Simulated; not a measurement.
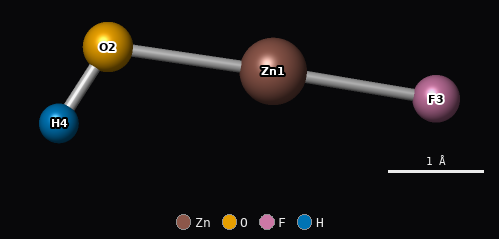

**Figure 1.** The starting structure (ball-and-stick view, seen on its broad side; atoms are numbered from 1 in the order of the input). Sticks mark near contacts. Bond lengths as drawn: F–Zn 1.75 Å, H–O 0.96 Å and O–Zn 1.77 Å.

## ZnHOF: geometry relaxation

System: ZnHOF.
Method: RKS PBE0-D4/def2-TZVP.

Figures and captions count atoms from 1; the log counts them from 0 in places.

Input:
```yaml
crystal:
  periodic: [false, false, false]
  atoms:
    - {symbol: Zn, position_ang: [-0.508775, -0.138639, -1.440174]}
    - {symbol: O, position_ang: [-0.020353, -1.806857, -1.131323]}
    - {symbol: F, position_ang: [-1.000681, 1.502574, -1.777381]}
    - {symbol: H, position_ang: [-0.161885, -2.406966, -1.865987]}
basis:
  gaussian: {orbitals: def2-TZVP}
hamiltonian: {xc: pbe0, dispersion: d4}
relax: {f_tol: 0.005, max_steps: 200}
```

Run as:
```bash
dft run in.yaml --threads 8 --pin off --events-out ev --progress --plain --max-ram 19148MiB
```

Output:
```
Functional definition: PBE0
  name "PBE0"
  cite "Adamo & Barone, J. Chem. Phys. 110, 6158 (1999) doi:10.1063/1.478522"
  cite "Perdew, Burke & Ernzerhof, Phys. Rev. Lett. 77, 3865 (1996) doi:10.1103/PhysRevLett.77.3865"
  parent pbe
  parameter a = 0.25
  parameter kappa = 0.804
  parameter beta = 0.06672455060314922
  exchange = (1 - a)*pbe_x(kappa = kappa, mu = beta*pi^2/3) + a*exact_x
  correlation = pbe_c(beta = beta)
892 factors; their error is unknown
mean field evaluation 1: about -53182.9856 eV, gradient 7.7e1 eV
mean field evaluation 2: about -53144.9012 eV, gradient 1.7e2 eV
mean field evaluation 4: about -53191.4084 eV, gradient 1.5e1 eV
mean field evaluation 8: about -53191.8241 eV, gradient 2.0e-1 eV
mean field -53191.82412907 eV, -1954.7634820301 hartree, gradient 7.1e-5 eV, S^2 0.000000; 0 other end points of the search recorded, 0 dependent functions left out
the calculation of the forces begins
reference -53191.82416179 eV, -1954.7634832323 hartree; 24, 24 occupied and 92, 92 virtual orbitals, 892 factors
relax step   1: F+E_penalty+E_count = -53191.85639086 eV  Δ(F+E_penalty+E_count) = +0.000e0 eV  max|allowed force component| = 1.950e-1 eV/Å  Δτ_max = 0.0000 Å  (25 SCF iters, accepted)
these checks for a lower state are left out or cut short: starts, cluster_reference, orbital_swaps, neighbouring_geometries, increment
892 factors; their error is unknown
mean field evaluation 16: about -53191.7303 eV, gradient 1.4e0 eV
mean field -53191.82883800 eV, -1954.7636550800 hartree, gradient 9.6e-6 eV, S^2 0.000000; 0 other end points of the search recorded, 0 dependent functions left out
the calculation of the forces begins
reference -53191.82887073 eV, -1954.7636562827 hartree; 24, 24 occupied and 92, 92 virtual orbitals, 892 factors
relax step   2: F+E_penalty+E_count = -53191.86112582 eV  Δ(F+E_penalty+E_count) = -4.735e-3 eV  max|allowed force component| = 1.230e-1 eV/Å  Δτ_max = 0.0189 Å  (31 SCF iters, accepted)
these checks for a lower state are left out or cut short: starts, cluster_reference, orbital_swaps, neighbouring_geometries, increment
892 factors; their error is unknown
mean field -53191.83233519 eV, -1954.7637835992 hartree, gradient 9.4e-6 eV, S^2 0.000000; 0 other end points of the search recorded, 0 dependent functions left out
the calculation of the forces begins
reference -53191.83236793 eV, -1954.7637848026 hartree; 24, 24 occupied and 92, 92 virtual orbitals, 892 factors
relax step   3: F+E_penalty+E_count = -53191.86465992 eV  Δ(F+E_penalty+E_count) = -3.534e-3 eV  max|allowed force component| = 4.746e-2 eV/Å  Δτ_max = 0.0354 Å  (30 SCF iters, accepted)
these checks for a lower state are left out or cut short: starts, cluster_reference, orbital_swaps, neighbouring_geometries, increment
892 factors; their error is unknown
mean field evaluation 32: about -53191.8324 eV, gradient 1.9e-1 eV
mean field -53191.83240389 eV, -1954.7637861240 hartree, gradient 9.4e-6 eV, S^2 0.000000; 0 other end points of the search recorded, 0 dependent functions left out
the calculation of the forces begins
reference -53191.83243663 eV, -1954.7637873271 hartree; 24, 24 occupied and 92, 92 virtual orbitals, 892 factors
relax step   4: F+E_penalty+E_count = -53191.86472699 eV  Δ(F+E_penalty+E_count) = -6.707e-5 eV  max|allowed force component| = 1.362e-2 eV/Å  Δτ_max = 0.0042 Å  (32 SCF iters, accepted)
these checks for a lower state are left out or cut short: starts, cluster_reference, orbital_swaps, neighbouring_geometries, increment
892 factors; their error is unknown
mean field -53191.83239762 eV, -1954.7637858935 hartree, gradient 9.3e-6 eV, S^2 0.000000; 0 other end points of the search recorded, 0 dependent functions left out
the calculation of the forces begins
reference -53191.83243036 eV, -1954.7637870968 hartree; 24, 24 occupied and 92, 92 virtual orbitals, 892 factors
relax step   5: F+E_penalty+E_count = -53191.86472459 eV  Δ(F+E_penalty+E_count) = +2.408e-6 eV  max|allowed force component| = 1.890e-2 eV/Å  Δτ_max = 0.0012 Å  (32 SCF iters, rejected (line search))
these checks for a lower state are left out or cut short: starts, cluster_reference, orbital_swaps, neighbouring_geometries, increment
892 factors; their error is unknown
mean field -53191.83240788 eV, -1954.7637862706 hartree, gradient 2.7e-5 eV, S^2 0.000000; 0 other end points of the search recorded, 0 dependent functions left out
the calculation of the forces begins
reference -53191.83244062 eV, -1954.7637874738 hartree; 24, 24 occupied and 92, 92 virtual orbitals, 892 factors
relax step   6: F+E_penalty+E_count = -53191.86473195 eV  Δ(F+E_penalty+E_count) = -4.957e-6 eV  max|allowed force component| = 1.325e-3 eV/Å  Δτ_max = 0.0006 Å  (21 SCF iters, accepted)
892 factors; their error is unknown
mean field evaluation 64: about -53191.8324 eV, gradient 5.1e-4 eV
```

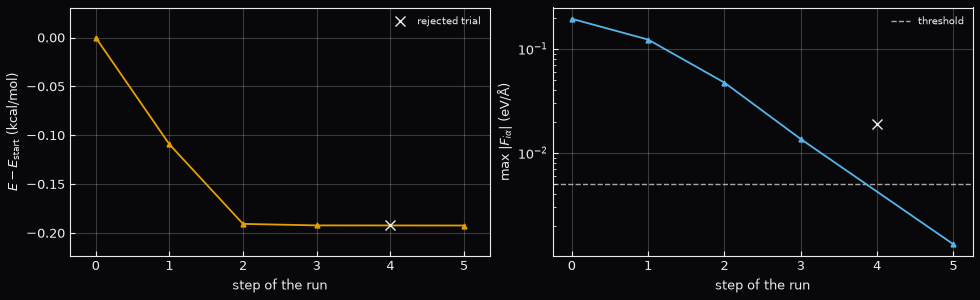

**Figure 2.** Progress of the relaxation, step by step (the first geometry is step 0 here and step 1 in the log).

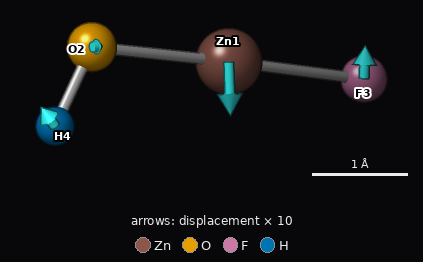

**Figure 3.** The starting structure with the displacements as teal arrows, magnified 10 times (ball-and-stick view, seen at a tilt). The two geometries are laid on each other by the best rigid fit. Over 5 geometry steps the energy falls by 0.19 kcal/mol. Largest force component: 0.19 eV/Å at the start, 0.0013 eV/Å at the end. The line search rejected the trial step at point 4 (counted from 0) and went back. The largest move after the best rigid fit is that of Zn1, 0.058 Å. By element the largest moves are Zn 0.058 Å, F 0.036 Å, H 0.028 Å, O 0.015 Å. Distances before and after: Zn1–F3 1.746 → 1.739 Å, Zn1–O2 1.765 → 1.759 Å. Among the angles that change: O2–Zn1–F3 178.9° → 176.1°. (Atoms are counted from 1 in the order of the input.)

```
mean field -53191.83240788 eV, -1954.7637862706 hartree, gradient 2.6e-5 eV, S^2 0.000000; 1 other end points of the search recorded, 0 dependent functions left out
the calculation of the forces begins
reference -53191.83244062 eV, -1954.7637874738 hartree; 24, 24 occupied and 92, 92 virtual orbitals, 892 factors
Total energy: -53191.86476469 eV, -1954.7649753615 hartree
Atom 0 at    -0.527123    -0.146624    -1.494921 Å, force     0.000448    -0.001129     0.000539 eV/Å
Atom 1 at    -0.023748    -1.792733    -1.131564 Å, force    -0.000590     0.001325    -0.000793 eV/Å
Atom 2 at    -0.990044     1.510724    -1.743614 Å, force    -0.000119     0.000489    -0.000033 eV/Å
Atom 3 at    -0.150779    -2.421254    -1.844767 Å, force     0.000261    -0.000685     0.000287 eV/Å
Dipole moment:    -0.003908    -0.359862    -0.224679 e Å
```

Trajectory as extended XYZ (Å, eV, eV/Å), 6 frames, from step=1 to step=6:
```
4
Properties=species:S:1:pos:R:3:forces:R:3 step=1 energy=-53191.85639
Zn   -0.5088   -0.1386   -1.4402   -0.0670  -0.0210  -0.1950
O    -0.0204   -1.8069   -1.1313    0.0020   0.1388   0.0896
F    -1.0007    1.5026   -1.7774    0.0748  -0.1366   0.1201
H    -0.1619   -2.4070   -1.8660   -0.0098   0.0188  -0.0147
4
Properties=species:S:1:pos:R:3:forces:R:3 step=2 energy=-53191.86113
Zn   -0.5144   -0.1424   -1.4578   -0.0449  -0.0011  -0.1230
O    -0.0208   -1.8026   -1.1299    0.0002   0.0824   0.0506
F    -0.9971    1.5039   -1.7669    0.0469  -0.0835   0.0767
H    -0.1593   -2.4088   -1.8602   -0.0022   0.0022  -0.0043
4
Properties=species:S:1:pos:R:3:forces:R:3 step=3 energy=-53191.86466
Zn   -0.5258   -0.1464   -1.4911   -0.0008  -0.0080  -0.0072
O    -0.0231   -1.7935   -1.1304   -0.0091  -0.0344  -0.0447
F    -0.9907    1.5093   -1.7461    0.0002   0.0061   0.0045
H    -0.1521   -2.4193   -1.8472    0.0097   0.0363   0.0475
4
Properties=species:S:1:pos:R:3:forces:R:3 step=4 energy=-53191.86473
Zn   -0.5271   -0.1469   -1.4951    0.0003   0.0028   0.0025
O    -0.0236   -1.7930   -1.1313   -0.0003   0.0136   0.0072
F    -0.9900    1.5107   -1.7436    0.0009  -0.0037   0.0001
H    -0.1509   -2.4207   -1.8448   -0.0008  -0.0127  -0.0097
4
Properties=species:S:1:pos:R:3:forces:R:3 step=5 energy=-53191.86472 accepted=F
Zn   -0.5270   -0.1465   -1.4945   -0.0052   0.0126  -0.0065
O    -0.0240   -1.7923   -1.1321    0.0043  -0.0189   0.0003
F    -0.9901    1.5107   -1.7437    0.0007  -0.0010   0.0014
H    -0.1506   -2.4218   -1.8446    0.0002   0.0073   0.0048
4
Properties=species:S:1:pos:R:3:forces:R:3 step=6 energy=-53191.86473
Zn   -0.5271   -0.1466   -1.4949    0.0004  -0.0011   0.0005
O    -0.0237   -1.7927   -1.1316   -0.0006   0.0013  -0.0008
F    -0.9900    1.5107   -1.7436   -0.0001   0.0005   0.0000
H    -0.1508   -2.4213   -1.8448    0.0003  -0.0007   0.0003
```

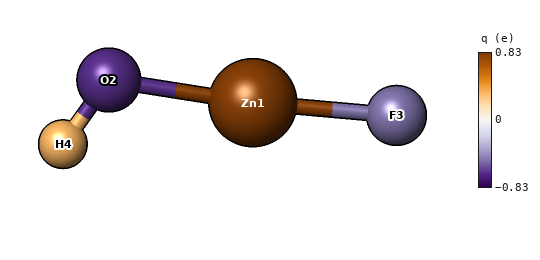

**Figure 4.** Mulliken charges, as the colour of each atom (ball-and-stick view, seen at a tilt; atoms are numbered from 1 in the order of the input; Mulliken charges depend strongly on the basis). By element: Zn +0.79, O −0.64, F −0.48 and H +0.33 e.

Summary:

```csv
quantity,value
outcome,converged
total energy,−53191.8648 eV
mean-field energy,−53191.8324 eV
dispersion energy,−0.0323 eV
SCF solution under orbital rotations,stable
largest force (length of the vector) at the end,0.002 eV/Å
dipole moment,2.04 D
hardware,"8 threads of Oxide Virtual Turin-like, 27 GiB of memory available, shared host"
wall time,6.5 s (CPU time 26 s)
peak memory,0.51 GiB
```
